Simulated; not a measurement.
## Single-point calculation, with input and output: Ti₃AlC

The run: single-point calculation of Ti₃AlC (Pm-3m, 5 atoms in the cell). Method and program: DFT PBEsol, scalar-relativistic, plane waves, PAW, no spin polarisation.

The structure derives from a Materials Project entry.

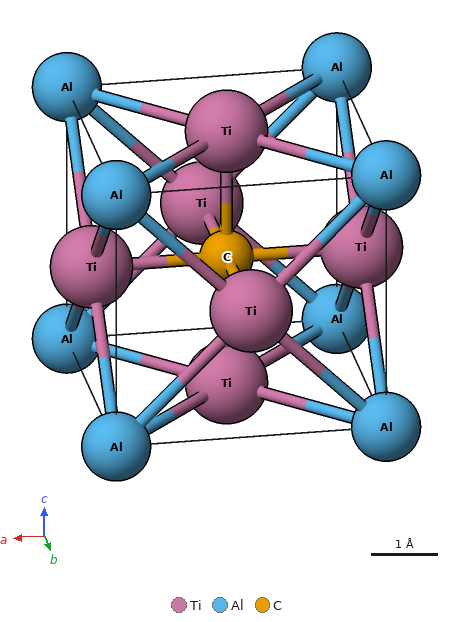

The input geometry (ball-and-stick view of the cell of the calculation, seen at an oblique angle). An atom can appear more than once, as a periodic image.

## The input
```yaml
crystal:
  lattice:
    - [4.16993733, 0.0, 0.0]
    - [0.0, 4.16993733, 0.0]
    - [0.0, 0.0, 4.16993733]
  atoms:
    - { symbol: Ti, position: [0.5, 0.5, 0.0] }
    - { symbol: Ti, position: [0.5, 0.0, 0.5] }
    - { symbol: Ti, position: [0.0, 0.5, 0.5] }
    - { symbol: Al, position: [0.0, 0.0, 0.0] }
    - { symbol: C, position: [0.5, 0.5, 0.5] }
basis:
  ecutwfc: 420
kpoints:
  mp_grid: { grid: [4, 4, 4] }
hamiltonian:
  xc: pbesol
scf:
  occupations: { method: gaussian, width: 0.1 }
output:
  forces: true
  stress: true
  eigenvalues: true
```

Run on 2 threads of Intel Xeon (Granite Rapids), 32 GiB of memory available, shared host.

Launch command:
```bash
dft run input.yaml --threads 2 --pin off --max-ram 5120MiB --backend cpu --events-out ev --progress --plain --runs-dir out
```

## What the program printed
```
Engine: dft, x86_64-unknown-linux-gnu
Pseudopotentials: kind: paw
Pseudopotential: Ti, paw, valence charge 12, recommended cutoff 420 eV (normal), Ti.paw
Pseudopotential: Al, paw, valence charge 3, recommended cutoff 420 eV (normal), Al.paw
Pseudopotential: C, paw, valence charge 4, recommended cutoff 420 eV (normal), C.paw
Functional definition: PBEsol
  exchange = pbesol_x
  correlation = pbesol_c
Crystal: 5 atoms, lattice volume = 72.508 Å³
Basis set: ecut = 420 eV, 1365 PW (Γ), exchange–correlation on 60×60×60 points (8 copies of the dense FFT grid, shifted against one another)
Bands: 27, of which v1, the nominal top of the filled ones, is band 22 counted from 1 (21 counted from 0)
Symmetry: 48 space group operations
Space group: Pm-3m (ITA 221), of the structure as read, at distance tolerance 4.2e-5 Å
k-points: 10 of 64
Non-local potential: Ti, projectors of the file, l = 0: 3, l = 1: 2, l = 2: 3, l = 3: 1
Non-local potential: Al, projectors of the file, l = 0: 2, l = 1: 2, l = 2: 1
Non-local potential: C, projectors of the file, l = 0: 2, l = 1: 2, l = 2: 1
PAW form: soft (Blöchl's): semilocal exchange-correlation on the pseudo side does not see the compensation charge
PAW frozen core: Ti, regenerated for the run's functional, and the local potential with it (the file was generated under x = pbe(κ = 0.804, μ = 0.2195149727645171), c = pbe(β = 0.06672455060314922))
PAW frozen core: Al, regenerated for the run's functional, and the local potential with it (the file was generated under x = pbe(κ = 0.804, μ = 0.2195149727645171), c = pbe(β = 0.06672455060314922))
PAW frozen core: C, regenerated for the run's functional, and the local potential with it (the file was generated under x = pbe(κ = 0.804, μ = 0.2195149727645171), c = pbe(β = 0.06672455060314922))
PAW one-centre angular grid: Ti, 590 points (default); XC on 64 Gauss nodes
PAW one-centre angular grid: Al, 110 points (default); XC on 64 Gauss nodes
PAW one-centre angular grid: C, 110 points (default); XC on 64 Gauss nodes
Initial density: superposition of atomic densities (neutral atoms: chi_scale 0, normalization atom), corrected by the library's trained network
Initial wavefunctions: pseudopotential atomic-orbital guess
Functional: x = pbesol(κ = 0.804, μ = 0.12345679012345678), c = pbesol(β = 0.046)
SCF iter   1: F=—  HF=-8196.133299 eV  |F-HF|=—  |Δ(HF+E_count)|=         —  Δρ=8.98e-3  dr2=8.99e-2  ethr=1.77e-3  ⟨swp⟩=4.6  Hψ=1100  notcnv=0
preconditioner: auto → Kerker (q_TF=auto, 2.501 Å⁻¹)  [metal: Δε(μ)=0.095 eV  Ē_g=4.628 eV  σ=0.100 eV  W_gap=0.50  n_scr=18 (ndim 8)  ℏωp=19.0 eV  f_vac=0.000  D(μ)=3.94/eV (n_scr^D=32)]
SCF iter   2: F=—  HF=-8196.114398 eV  |F-HF|=—  |Δ(HF+E_count)|=   1.89e-2  Δρ=3.42e-3  dr2=1.29e-2  ethr=2.09e-4  ⟨swp⟩=2.0  Hψ=386  notcnv=0
preconditioner: auto → Resta (q_TF=auto, 2.501 Å⁻¹)  ε∞=17.6  [insulator: Δε(μ)=0.110 eV  Ē_g=4.663 eV  σ=0.100 eV  W_gap=0.56  n_scr=18 (ndim 8)  ℏωp=19.0 eV  f_vac=0.000  D(μ)=3.85/eV (n_scr^D=32)  ε∞_Penn≈17.6]
SCF iter   3: F=—  HF=-8196.111442 eV  |F-HF|=—  |Δ(HF+E_count)|=   2.96e-3  Δρ=6.61e-4  dr2=2.66e-4  ethr=3.01e-5  ⟨swp⟩=2.0  Hψ=340  notcnv=0
SCF iter   4: F=—  HF=-8196.111400 eV  |F-HF|=—  |Δ(HF+E_count)|=   4.11e-5  Δρ=2.75e-4  dr2=3.50e-5  ethr=6.19e-7  ⟨swp⟩=2.2  Hψ=365  notcnv=0
SCF iter   5: F=—  HF=-8196.111247 eV  |F-HF|=—  |Δ(HF+E_count)|=   1.53e-4  Δρ=3.59e-5  dr2=1.08e-6  ethr=8.14e-8  ⟨swp⟩=2.1  Hψ=358  notcnv=0
SCF iter   6: F=-8196.111247 eV  HF=-8196.111247 eV  |F-HF|=1.27e-8  |Δ(HF+E_count)|=   1.84e-8  Δρ=6.64e-6  dr2=3.16e-8  ethr=2.33e-10  ⟨swp⟩=6.6  Hψ=1022  notcnv=0
SCF 1 converged in 6 iterations: F = -8196.111247 eV  dr2 = 3.16e-8
  greatest PAW one-centre occupation: 0.999 electrons in one spin orbital (limit 2), on the Ti atom at site 2 (counted from 0), in its partial waves of l = 0
```

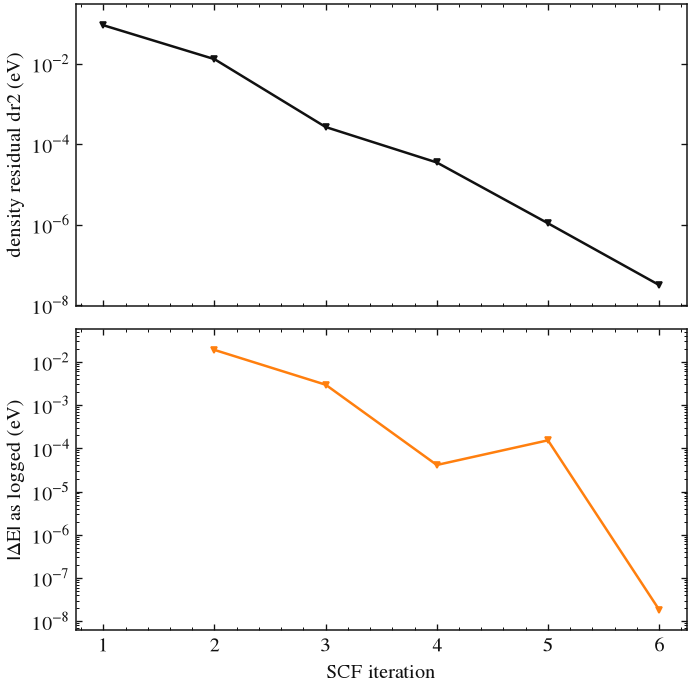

Convergence of the self-consistent field: density residual dr2 and size of the energy change against the SCF iteration. The residual falls at every step.

```
SCF converged after 6 iterations
Free energy (F): -8196.111247 eV
Harris-Foulkes:  -8196.111247 eV  (|F-HF|=1.27e-8)
Internal energy: -8196.092217 eV  (E = F + TS)
E sigma→0 (E₀):  -8196.101732 eV
Entropy (-TS):   -0.019030 eV (-3.806 meV/atom)
Fermi energy:    12.262756 eV
--- Per-component energies (eV) ---
  E_band       = -475.239475
  E_kinetic    = 930.802358
  E_local      = -3083.936547  (includes V_loc(G=0)·N_el)
  E_nonlocal   = 63.004102
  E_hartree    = 1295.474385
  E_xc         = -379.342099
  E_vxc        = -455.873716  (∫ρ·V_xc dr)
  E_paw        = -3616.583247  (= ΣΔE_a)
  E_vpaw       = -520.186911  (= ΣTr[D̂ρ^β])
  E_aug_tail   = 0.000366  (compensation charges beyond the density's cutoff)
  E_ewald      = -3405.969928
  E_core_change = 0.458392  (= ΣΔE_core)
  E_smearing   = -0.019030  (= −TS)
  E_closure    = -0.000000  (closes the sum)
  Σ components = -8196.111247   (vs F -8196.111247, Δ=0.00e0)
--- Forces (eV/Å), atoms counted from 1 ---
  atom   1  Ti    -0.00000000    -0.00000000     0.00000000
  atom   2  Ti    -0.00000000    -0.00000000     0.00000000
  atom   3  Ti     0.00000000    -0.00000000    -0.00000000
  atom   4  Al    -0.00000000     0.00000000    -0.00000000
  atom   5  C      0.00000000     0.00000000     0.00000000
  max |Σ_I F_I| component: 4.29e-29 eV/Å
--- Stress (GPa, compression-positive) ---
       -3.243616       0.000000       0.000000
        0.000000      -3.243616      -0.000000
        0.000000      -0.000000      -3.243616
  P = ⅓ Tr σ = -3.2436 GPa (-32.436 kbar)
--- Band table (eV; the first three rows and the last of 10) ---
  k-point 0: bands = ["-44.4127", "-44.2991", "-44.2991", "-20.9678", "-20.9678", "-20.9678", "-20.7092", "-20.7092", "-20.7092", "-20.5337", "-20.5337", "-20.5337", "0.4736", "5.3478", "10.3648", "10.3648", "10.3648", "10.4718", "10.4718", "10.7488", "10.7488", "10.7488", "13.6545", "13.6545", "13.6545", "14.4060", "14.4060"]
  k-point 1: bands = ["-44.3982", "-44.3136", "-44.2989", "-20.9329", "-20.9329", "-20.9123", "-20.7216", "-20.7216", "-20.7131", "-20.6028", "-20.5570", "-20.5570", "0.8540", "5.6848", "8.8445", "9.9258", "9.9258", "10.2748", "10.8372", "10.8372", "10.9508", "10.9699", "13.0086", "13.3394", "13.5888", "13.5888", "14.4148"]
  k-point 2: bands = ["-44.3747", "-44.3371", "-44.2988", "-20.8855", "-20.8855", "-20.7947", "-20.7466", "-20.7466", "-20.7341", "-20.7170", "-20.5802", "-20.5802", "1.3224", "5.9264", "8.5033", "8.8173", "9.6630", "9.6630", "10.7491", "10.7491", "11.2175", "11.7093", "12.9383", "12.9621", "13.7558", "13.7558", "14.0481"]
  k-point 9: bands = ["-44.3364", "-44.3364", "-44.3364", "-21.1784", "-20.9282", "-20.9282", "-20.9282", "-20.5755", "-20.5755", "-20.5755", "-20.4999", "-20.4999", "3.1306", "6.9958", "6.9958", "6.9958", "7.1358", "10.7668", "10.7668", "10.7668", "12.3439", "12.3439", "12.3439", "12.7236", "12.7236", "12.7236", "14.1383"]
```

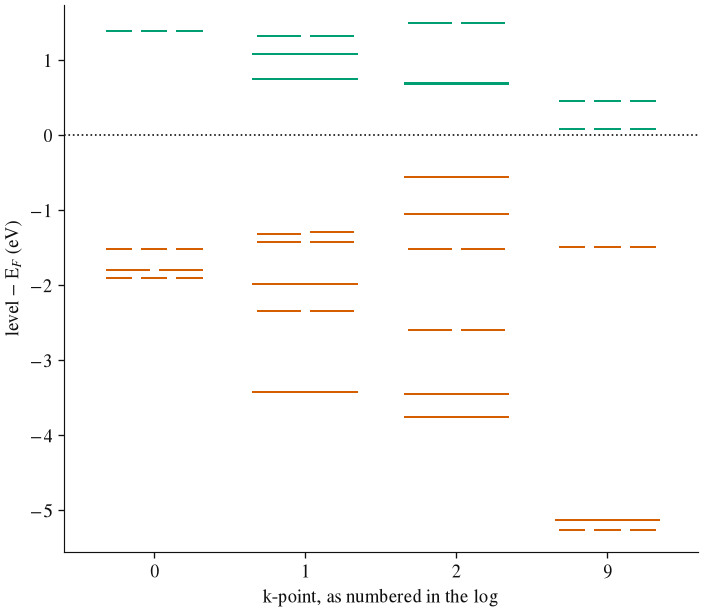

Kohn–Sham levels near the Fermi level (dotted) at the few k-points that the log prints; levels within 0.02 eV of each other stand side by side. The system is metallic on the full mesh.

## Results in brief

- outcome: converged
- space group (tolerance 0.01 Å): Pm-3m (221)
- electrons treated: 43
- free energy: −8196.1112 eV
- Fermi energy: 12.263 eV
- gap on the k-point mesh: none (metallic)
- pressure: −3.24 GPa
- largest force (length of the vector): under 0.001 eV/Å
- wall time: 0.6 s (CPU time 1 s)
- peak memory: 0.38 GiB
